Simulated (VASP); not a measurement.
# LiC: crystal structure

LiC in the orthorhombic space group Immm, with a = 3.600 Å, b = 4.801 Å and c = 5.331 Å. Cell and atoms were relaxed with HSE06 in VASP.

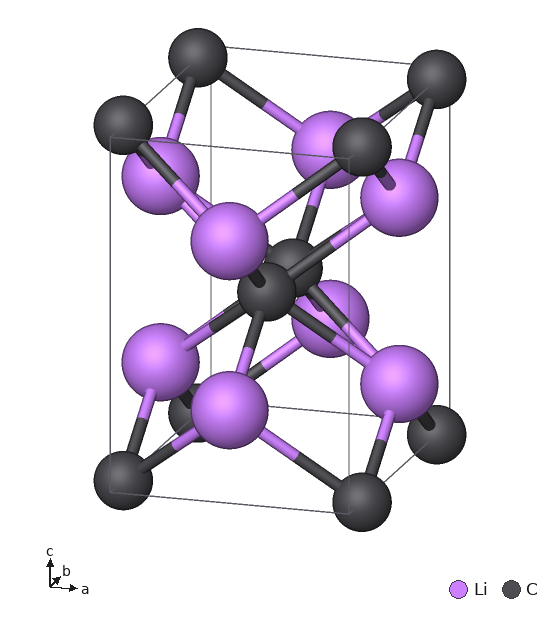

The picture shows more atoms than one cell owns: a corner is shared by eight cells, an edge by four and a face by two. That gives:

| element | place | drawn | share of each | atoms |
| --- | --- | --- | --- | --- |
| Li | on a face | 8 | 1/2 | 4 |
| C | on an edge | 8 | 1/4 | 2 |
| C | inside | 2 | 1 | 2 |

So the cell holds 4 Li and 4 C, which is four formula units of LiC.

Its volume is 92.14 Å³ and the atoms in it weigh 75.80 u, so the density is 75.80 × 1.6605 / 92.14 = 1.37 g/cm³.

The run (VASP, cell relaxation, HSE06, LiC, 4 atoms, k-mesh 5×5×5, cutoff 650 eV) took 24 min on 4 MPI ranks of Intel Xeon 6975P-C (Granite Rapids), shared host.
